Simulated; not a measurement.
# Y on the Sc site in MgSc₂S₄: how the atoms around it move

Y on the Sc site in MgSc₂S₄, a crystal with space group Fd3̄m: neutral, in a supercell of 56 atoms. The atoms were relaxed with PBEsol.

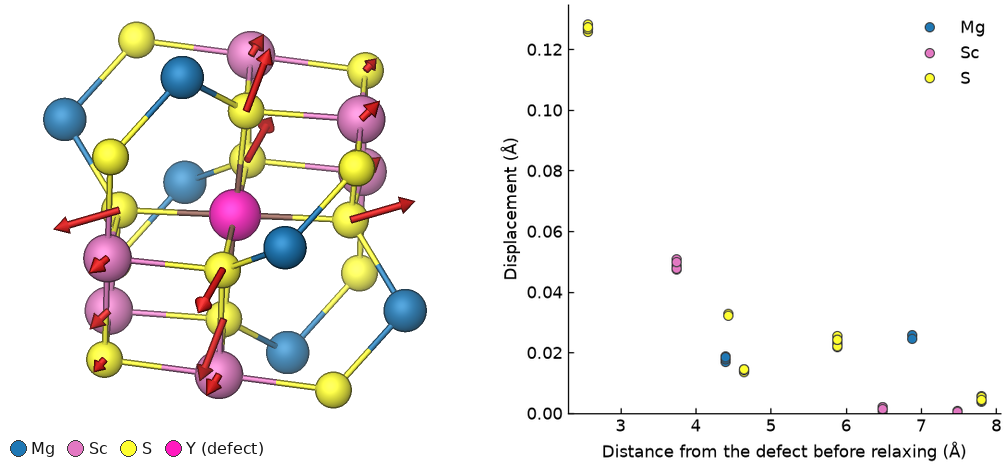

Left: the surroundings of the defect before relaxing, with arrows 12 times as long as the displacements. Right: how far each other atom moves.

The nearest neighbours of the Y atom are six S. Their distance from it grows from 2.56 to 2.68 Å on average. The largest displacement of another atom is 0.13 Å; beyond 5.3 Å, half the shortest distance between a defect and its periodic image, no atom moves by more than 0.03 Å.

Measured cost: 57 s on 4 threads of Arm Neoverse V1, shared host (relaxation of atoms, PBEsol, YMg8Sc15S32, 56 atoms, k-mesh 1×1×1, cutoff 420 eV).
